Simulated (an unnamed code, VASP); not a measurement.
## Hf15TaO32 in two plane-wave programs

Aim: how closely do two programs agree when they are given the same cell, functional and k mesh? The structure shown is the end of the VASP relaxation below.

Method: plane waves, with VASP 6.6.1 beside it; single point at PBEsol, in the unnamed code.

## 1. The starting structure

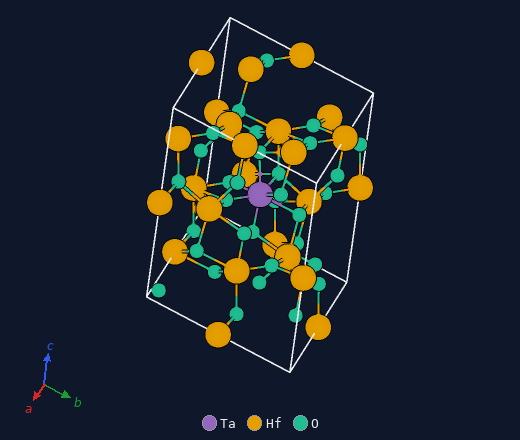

The starting structure, seen slightly off an axis (tantalum purple, hafnium orange, oxygen teal). Bonds to atoms that aren't drawn are left out. Some periodic images of atoms are drawn too.

The cell holds 48 atoms: 1 Ta, 15 Hf and 32 O. Cell: a = 9.447 Å, b = 8.418 Å, c = 9.447 Å, α = 110.8°, β = 113.9°, γ = 108.2°. It derives from HfO2. Nearest the centre at fractional (0.582, 0.492, 0.367): Ta1 at 0.03 Å, O17 at 2.00 Å, O24 at 2.01 Å, O29 at 2.07 Å, O33 at 2.10 Å, O37 at 2.17 Å, O42 at 2.18 Å, O45 at 2.19 Å.

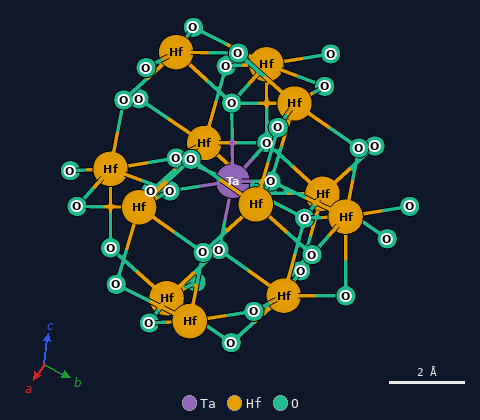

The atoms within 5 Å of the centre.

## 2. VASP: relaxation, PBEsol

This run makes the geometry at which the two programs are then compared.

Lines of VASP's logs that name or quote its potential files are left out.

INCAR reads:

```
SYSTEM = Hf15TaO32
PREC = Normal
ENCUT = 400
EDIFF = 1E-05
NELM = 120
ISMEAR = 0
SIGMA = 0.05
LREAL = Auto
ALGO = Fast
GGA = PS
NBANDS = 168
ISPIN = 2
MAGMOM = 0.6 0 0 0 0 0 0 0 0 0 0 0 0 0 0 0 0.6 0 0 0 0 0 0 0.6 0 0 0 0 0 0 0 0 0.6 0 0 0 0 0 0 0 0 0 0 0 0 0 0 0
LASPH = .TRUE.
LMAXMIX = 4
LORBIT = 11
LWAVE = True
LCHARG = .TRUE.
KPAR = 4
NCORE = 2
IBRION = 2
NSW = 50
ISIF = 2
EDIFFG = -0.03
POTIM = 0.4
MAXMIX = 40
ISYM = 0
```

POSCAR reads:

```
Hf15TaO32
1.0
   -5.9673531359      5.1550931108      5.2013982443
    4.2103679987     -5.1550931108      5.1530429213
    5.9673531359      5.1550931108     -5.2013982443
Ta Hf O
1 15 32
Direct
    0.5833511600      0.4948766300      0.3673453600
    0.0818768200      0.9923264200      0.3670382700
    0.0818768200      0.4923264200      0.8670382700
    0.5818768200      0.9923264200      0.8670382700
    0.8747118500      0.7576735800      0.8395504000
    0.3747118500      0.2576735800      0.8395504000
    0.3747118500      0.7576735800      0.3395504000
    0.8747118500      0.2576735800      0.3395504000
    0.4181231800      0.5076735800      0.6329617300
    0.9181231800      0.0076735800      0.6329617300
    0.9181231800      0.5076735800      0.1329617300
    0.4197856900      0.0104848600      0.1353597100
    0.1252881500      0.2423264200      0.1604496000
    0.6252881500      0.7423264200      0.1604496000
    0.6252881500      0.2423264200      0.6604496000
    0.1252881500      0.7423264200      0.6604496000
    0.5097565300      0.4628748200      0.1269626100
    0.0048688100      0.9563200200      0.1176422900
    0.0048688100      0.4563200200      0.6176422900
    0.5048688100      0.9563200200      0.6176422900
    0.6613222700      0.7936799800      0.7985487900
    0.1613222700      0.2936799800      0.7985487900
    0.1613222700      0.7936799800      0.2985487900
    0.6634257500      0.2894739600      0.2925420800
    0.4951311900      0.5436799800      0.8823577100
    0.9951311900      0.0436799800      0.8823577100
    0.9951311900      0.5436799800      0.3823577100
    0.4951311900      0.0436799800      0.3823577100
    0.3421796400      0.2045093600      0.1998073100
    0.8386777300      0.7063200200      0.2014512100
    0.8386777300      0.2063200200      0.7014512100
    0.3386777300      0.7063200200      0.7014512100
    0.8561012900      0.7102270900      0.5928292100
    0.3616918800      0.2143103300      0.5947293400
    0.3616918800      0.7143103300      0.0947293400
    0.8616918800      0.2143103300      0.0947293400
    0.3798257000      0.5270430700      0.3915767300
    0.8804190100      0.0356896700      0.3973815500
    0.8804190100      0.5356896700      0.8973815500
    0.3804190100      0.0356896700      0.8973815500
    0.1383081200      0.2856896700      0.4052706600
    0.6356642000      0.7788445300      0.4002835500
    0.6383081200      0.2856896700      0.9052706600
    0.1383081200      0.7856896700      0.9052706600
    0.6233936000      0.4653260400      0.6075175800
    0.1195809900      0.9643103300      0.6026184500
    0.1195809900      0.4643103300      0.1026184500
    0.6195809900      0.9643103300      0.1026184500
```

KPOINTS reads:

```
Automatic mesh
0
Gamma
2 2 2
0 0 0
```

The projector-augmented-wave data sets are Ta, Hf and O (PBE family, release 64).

On the command line:

```console
mpirun -np 8 vasp_std
```

Numbers of over 12 decimals in the logs are rounded to 6 here.

The program printed:

```text
[banner, memory and clock lines left out]
running    8 mpi-ranks, on    1 nodes
[...]
|                                                                             |
|               ----> ADVICE to this user running VASP <----                  |
|                                                                             |
|     You enforced a specific xc type in the INCAR file but a different       |
|     [... a line on the potential file left out ...]
|     I HOPE YOU KNOW WHAT YOU ARE DOING!                                     |
|                                                                             |

 LDA part: xc-table for (Slater+PW92), standard interpolation
 POSCAR, INCAR and KPOINTS ok, starting setup
[...]
entering main loop
       N       E                     dE             d eps       ncg     rms          rms(c)
DAV:   1     0.122737181214E+04    0.12274E+04   -0.11514E+05  5376   0.116E+03
DAV:   2    -0.478146652875E+03   -0.17055E+04   -0.16473E+04  6712   0.287E+02
[...]
2 F= -.50944713E+03 E0= -.50944408E+03  d E =-.181142E+00  mag=     0.9940
   6 F= -.50952191E+03 E0= -.50952003E+03  d E =-.207795E-01  mag=     0.9994
   7 F= -.50952563E+03 E0= -.50952427E+03  d E =-.245047E-01  mag=     0.9997
   8 F= -.50953305E+03 E0= -.50953227E+03  d E =-.742129E-02  mag=     0.9990
   9 F= -.50953308E+03 E0= -.50953227E+03  d E =-.745271E-02  mag=     0.9991
  10 F= -.50953657E+03 E0= -.50953590E+03  d E =-.348722E-02  mag=     0.9985
  11 F= -.50953657E+03 E0= -.50953591E+03  d E =-.348962E-02  mag=     0.9985
  12 F= -.50953835E+03 E0= -.50953774E+03  d E =-.177870E-02  mag=     0.9990
  13 F= -.50953843E+03 E0= -.50953782E+03  d E =-.185271E-02  mag=     0.9991
  14 F= -.50953977E+03 E0= -.50953920E+03  d E =-.134360E-02  mag=     0.9991
  15 F= -.50953987E+03 E0= -.50953930E+03  d E =-.143884E-02  mag=     0.9990
  16 F= -.50954045E+03 E0= -.50953986E+03  d E =-.587436E-03  mag=     0.9988
  17 F= -.50954046E+03 E0= -.50953986E+03  d E =-.590461E-03  mag=     0.9988
  18 F= -.50954088E+03 E0= -.50954029E+03  d E =-.426407E-03  mag=     0.9988
 trial-energy change:   -0.000426  1 .order   -0.000426   -0.000799   -0.000053
 step:   1.3433(harm=  1.3433)  dis= 0.00208  next Energy=  -509.540884 (dE=-0.428E-03)
 reached required accuracy - stopping structural energy minimisation
 writing wavefunctions
```

From OUTCAR (step 2):

```text
  Total      -23.5751549    -23.0986318    -21.8185569     -1.0920635     -0.2163493     -1.5810530
  in kB      -69.5827638    -68.1762917    -64.3981131     -3.2232576     -0.6385613     -4.6665244
  external PRESSURE =     -67.3857229 kB  Pullay stress =       0.0000000 kB

 POSITION                                       TOTAL-FORCE (eV/Angst)
 -----------------------------------------------------------------------------------
      0.80925      2.33693      3.63622        -0.001169      0.003678      0.000589
      5.87355     -2.80472      3.63715        -0.001240      0.006732      0.001830
      6.75435      2.35728     -1.54683         0.011583     -0.007709      0.003278
      5.87778      2.35360      3.62553        -0.002015     -0.010536     -0.006566
      2.96111      4.90984      4.08654        -0.007543      0.006042      0.017323
      3.86033      4.93426     -1.08651         0.000634      0.002823     -0.014412
      2.97488     -0.22615      4.08554         0.020628      0.004283     -0.003843
     -2.09824      4.92187      4.11531         0.024634      0.001765      0.002099
      3.40906      2.80474      1.49915         0.002169     -0.003542      0.008603
     -1.68592      7.95725      1.52125         0.003566      0.002039     -0.002076
     -2.55147      2.79561      6.69952         0.007259      0.010082      0.014503
     -1.67221      2.80184      1.52932         0.001071      0.001114      0.001266
      1.23329      0.21178      1.05640        -0.004010      0.023139      0.011349
      0.34870      0.22717      6.25249         0.015975      0.007971     -0.005642
[...]
-----------------------------------------------------------------------------------
    total drift:                               -0.076224      0.101405      0.036032

  FREE ENERGIE OF THE ION-ELECTRON SYSTEM (eV)
  ---------------------------------------------------
  free  energy   TOTEN  =      -509.5408824406 eV

  energy  without entropy=     -509.5397063599  energy(sigma->0) =     -509.54029440

 reached required accuracy - stopping structural energy minimisation

 magnetization (x)
# of ion       s       p       d       tot
------------------------------------------
    1        0.008   0.012   0.582   0.602
    2        0.000   0.000   0.002   0.003
    3        0.000   0.001   0.003   0.004
    4        0.000   0.000   0.010   0.011
    5        0.000   0.001   0.025   0.026
    6        0.001   0.001   0.017   0.018
    7        0.000   0.000   0.006   0.006
    8        0.001   0.001   0.030   0.033
    9        0.003   0.001   0.030   0.034
   10        0.001   0.001   0.010   0.011
   11        0.000   0.000   0.003   0.004
   12        0.001   0.000   0.008   0.009
   13        0.001   0.002   0.026   0.029
[...]
--------------------------------------------------
tot          0.021   0.065   0.800   0.886

[... 2 further parts left out ...]
```

(Part 1 of 2 ends here.)

[Lines on the potential files, build, host, timing and source positions are cut from VASP's logs without a mark.]

[Logs are printed without paths, hosts, clocks, repeated set-up lines and the standing remarks that a program may print on its own settings, such as how far it seeks lower states.]

[Hosts, paths, dates, database ids (printed as entryN), source tags and the programs' standing remarks are cut or masked in the printed files.]
